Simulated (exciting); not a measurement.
**Ba2NCl: the N K edge from the Bethe–Salpeter equation**

How far do the exchange and direct terms reshape the N K edge of Ba2NCl?

Main program and level: exciting sodium; X-ray absorption, core-level Bethe-Salpeter equation, exchange and statically screened direct term, Tamm-Dancoff, all-electron LAPW+lo LDA.

### Step 1. The starting structure

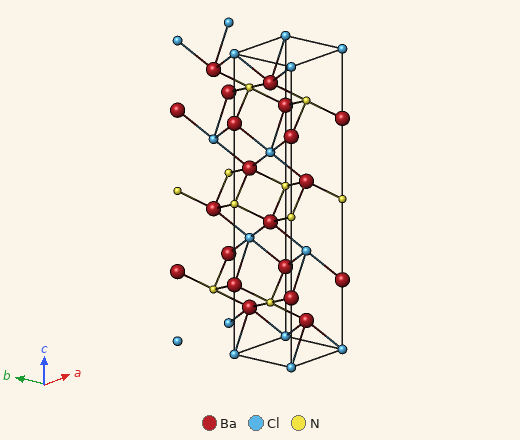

The cell as given, from a free direction (barium red, chlorine blue, nitrogen yellow). 1×2×1 cells are drawn. This picture shows the conventional cell, with its axes. Bonds to atoms that aren't drawn are left out. Some periodic images of atoms are drawn too.

Structure file:

```cif
data_structure
_symmetry_space_group_name_H-M 'R-3m:H'
_symmetry_Int_Tables_number 166
_cell_length_a 4.1323
_cell_length_b 4.1323
_cell_length_c 22.9438
_cell_angle_alpha 90.000
_cell_angle_beta 90.000
_cell_angle_gamma 120.000
_cell_volume 339.29
loop_
_atom_site_label
_atom_site_type_symbol
_atom_site_symmetry_multiplicity
_atom_site_Wyckoff_symbol
_atom_site_fract_x
_atom_site_fract_y
_atom_site_fract_z
_atom_site_occupancy
Ba1 Ba 6 c 0.00000 0.00000 0.76854 1
Cl1 Cl 3 a 0.00000 0.00000 0.00000 1
N1 N 3 b 0.66667 0.33333 0.83333 1
```

Differences between curves are given as r.m.s. difference over r.m.s. height.

### Step 2. The self-consistent potential

The species files are the program's own, with muffin-tin radii set in the input.

Contents of input.xml:

```
<input>
  <title>Ba2NCl</title>
  <structure speciespath="." autormt="false" epslat="1.0e-5">
    <crystal>
      <basevect>3.9044228594 2.2542195888 14.4525148117</basevect>
      <basevect>-3.9044228594 2.2542195888 14.4525148117</basevect>
      <basevect>0.0000000000 -4.5084391779 14.4525148117</basevect>
    </crystal>
    <species speciesfile="Ba.xml" rmt="2.464">
      <atom coord="0.7685441800 0.7685441800 0.7685441800"/>
      <atom coord="0.2314558200 0.2314558200 0.2314558200"/>
    </species>
    <species speciesfile="Cl.xml" rmt="2.300">
      <atom coord="0.0000000000 0.0000000000 0.0000000000"/>
    </species>
    <species speciesfile="N.xml" rmt="2.300">
      <atom coord="0.5000000000 0.5000000000 0.5000000000"/>
    </species>
  </structure>
  <groundstate do="fromscratch" xctype="LDA_PW" ngridk="3 3 3" rgkmax="7" gmaxvr="14" nempty="8" swidth="0.001" maxscl="100" epsengy="1e-5"/>
</input>
```

Started as:

```bash
$ OMP_NUM_THREADS=1 mpirun -n 4 exciting
```

The program printed:

```text
EXCITING SODIUM started
********************************************************************************
* Ground-state run starting from atomic densities                              *
********************************************************************************
+ Starting initialization                                                      +
 Lattice vectors (cartesian) :
      3.9044228594      2.2542195888     14.4525148117
     -3.9044228594      2.2542195888     14.4525148117
      0.0000000000     -4.5084391779     14.4525148117
 Reciprocal lattice vectors (cartesian) :
      0.8046240806      0.4645499295      0.1449156171
     -0.8046240806      0.4645499295      0.1449156171
     -0.0000000000     -0.9290998591      0.1449156171
 Unit cell volume                           :     763.2164805258
 Brillouin zone volume                      :       0.3250063642
 Species :    1 (Ba)
     parameters loaded from                 :    Ba.xml
     name                                   :    barium
     nuclear charge                         :     -56.00000000
     electronic charge                      :      56.00000000
     atomic mass                            :  250331.80700000
     muffin-tin radius                      :       2.46400000
     # of radial points in muffin-tin       :     600
     atomic positions (lattice) :
       1 :   0.76854418  0.76854418  0.76854418
       2 :   0.23145582  0.23145582  0.23145582
 Species :    2 (Cl)
     parameters loaded from                 :    Cl.xml
     name                                   :    chlorine
     nuclear charge                         :     -17.00000000
     electronic charge                      :      17.00000000
     atomic mass                            :   64626.31859000
     muffin-tin radius                      :       2.30000000
     # of radial points in muffin-tin       :     300
     atomic positions (lattice) :
       1 :   0.00000000  0.00000000  0.00000000
 Species :    3 (N)
     parameters loaded from                 :    N.xml
     name                                   :    nitrogen
     nuclear charge                         :      -7.00000000
     electronic charge                      :       7.00000000
     atomic mass                            :   25532.72506000
     muffin-tin radius                      :       2.30000000
     # of radial points in muffin-tin       :     250
     atomic positions (lattice) :
       1 :   0.50000000  0.50000000  0.50000000
 Total number of atoms per unit cell        :       4
 Spin treatment                             :    spin-unpolarised
 Number of Bravais lattice symmetries       :      12
 Number of crystal symmetries               :      12
 k-point grid                               :       3    3    3
 Total number of k-points                   :       6
 k-point set is reduced with crystal symmetries
 R^MT_min * |G+k|_max (rgkmax)              :       7.00000000
 Species with R^MT_min                      :       2 (Cl)
 Maximum |G+k| for APW functions            :       3.04347826
 Maximum |G| for potential and density      :      14.00000000
 G-vector grid sizes                        :      72    72    72
 Total number of G-vectors                  :   35435
 Maximum angular momentum used for
     APW functions                          :       8
     computing H and O matrix elements      :       8
     potential and density                  :       8
     inner part of muffin-tin               :       2
 Total nuclear charge                       :    -136.00000000
 Total electronic charge                    :     136.00000000
 Total core charge                          :      84.00000000
 Total valence charge                       :      52.00000000
 Number of empty states                     :       8
 Total number of valence states             :      35
 Maximum Hamiltonian size                   :     408
 Maximum number of plane-waves              :     370
 Total number of local-orbitals             :      38
 Exchange-correlation type                  :       3
     Perdew-Wang, Phys. Rev. B 45, 13244 (1992)
 Smearing scheme                            :    Gaussian
 Smearing width                             :       0.00100000
 Using multisecant Broyden potential mixing
+ Ending initialization                                                        +
********************************************************************************
* Groundstate module started                                                   *
********************************************************************************
 Output level for this task is set to normal
+ Self-consistent loop started                                                 +
 Density and potential initialised from atomic data
+ SCF iteration number :    1                                                  +
 Total energy                               :    -16779.74124243
 _______________________________________________________________
 Fermi energy                               :         0.15721462
 Kinetic energy                             :     17875.17582349
 Coulomb energy                             :    -34237.00451559
 Exchange energy                            :      -405.24935485
 Correlation energy                         :       -12.66319547
 DOS at Fermi energy (states/Ha/cell)       :         0.00000000
 Electron charges :
     core                                   :        84.00000000
     core leakage                           :         0.00012470
     valence                                :        52.00000000
     interstitial                           :         5.92996896
     charge in muffin-tin spheres :
                  atom     1    Ba          :        52.78741896
                  atom     2    Ba          :        52.78741896
                  atom     3    Cl          :        15.88457363
                  atom     4     N          :         8.61061949
     total charge in muffin-tins            :       130.07003104
     total charge                           :       136.00000000
 Estimated fundamental gap                  :         0.13525177
        valence-band maximum at    1      0.0000  0.0000  0.0000
     conduction-band minimum at    6      0.6667  0.3333  0.3333
[... further iterations ...]
| Convergence targets achieved. Performing final SCF iteration                 +
 Total energy                               :    -16781.07109243
 _______________________________________________________________
 Fermi energy                               :         0.21521992
 Kinetic energy                             :     17874.55307723
 Coulomb energy                             :    -34238.14088981
 Exchange energy                            :      -404.84343926
 Correlation energy                         :       -12.63984059
 DOS at Fermi energy (states/Ha/cell)       :         0.00000000
 Electron charges :
     core                                   :        84.00000000
     core leakage                           :         0.00012343
     valence                                :        52.00000000
     interstitial                           :         6.77074765
     charge in muffin-tin spheres :
                  atom     1    Ba          :        52.96101555
                  atom     2    Ba          :        52.96101555
                  atom     3    Cl          :        15.90189513
                  atom     4     N          :         7.40532611
     total charge in muffin-tins            :       129.22925235
     total charge                           :       136.00000000
 Estimated fundamental gap                  :         0.05189879
        valence-band maximum at    4      0.6667  0.3333  0.0000
     conduction-band minimum at    6      0.6667  0.3333  0.3333
+ Self-consistent loop stopped                                                 +
 STATE.OUT is written
********************************************************************************
* Groundstate module stopped                                                   *
********************************************************************************
 Total time spent (seconds)                 :        59.69
- CAUTION! Warnings have been written in file WARNING.OUT !                    -
| EXCITING SODIUM stopped                                                      =
```

Elapsed: 62 s, on 4 MPI ranks of Intel Xeon at 2.70GHz, shared host.

The warnings file holds hints only, no warning.

The mesh shows a gap of 1.41 eV. Core levels (Dirac, from the valence top):

```csv
atom,level,energy (eV)
N,1s1/2,-371.1
```

### Step 3. A richer basis for the empty states

Each species file gets more local orbitals, built from u and its energy derivative at 0.15 Ha and u at 0.9 Ha.

input.xml is that of step 2.

Contents of SPECIES.xml, added lines:

```
<lo l="L">  <!-- L = 0, 1, 2, and 3 from Cs on -->
  <wf matchingOrder="0" trialEnergy="0.1500" searchE="false"/>
  <wf matchingOrder="1" trialEnergy="0.1500" searchE="false"/>
  <wf matchingOrder="0" trialEnergy="0.9000" searchE="false"/>
</lo>
```

Started as:

```bash
$ OMP_NUM_THREADS=1 mpirun -n 4 exciting
```

The program printed:

```text
EXCITING SODIUM started
********************************************************************************
* Ground-state run starting from atomic densities                              *
********************************************************************************
+ Starting initialization                                                      +
[... lattice and species ...]
 Spin treatment                             :    spin-unpolarised
 Number of Bravais lattice symmetries       :      12
[...]
+ Self-consistent loop stopped                                                 +
 STATE.OUT is written
********************************************************************************
* Groundstate module stopped                                                   *
********************************************************************************
 Total time spent (seconds)                 :        49.93
- CAUTION! Warnings have been written in file WARNING.OUT !                    -
| EXCITING SODIUM stopped                                                      =
[key lines of the parts left out:]
Total energy                               :    -16781.07332586
Fermi energy                               :         0.21565498
```

Wall time 51 s (4 MPI ranks).

Against the first ground state the total energy moves by -15 meV an atom and the gap by 0.00 eV.

(Continued in part 2 of 2.)

[Banner, clock and machine lines of the logs are left out without a mark of their own.]

[Logs are printed without paths, hosts, clocks, repeated set-up lines and the standing remarks that a program may print on its own settings, such as how far it seeks lower states.]

[Hosts, paths, dates, database ids (printed as entryN), source tags and the programs' standing remarks are cut or masked in the printed files.]
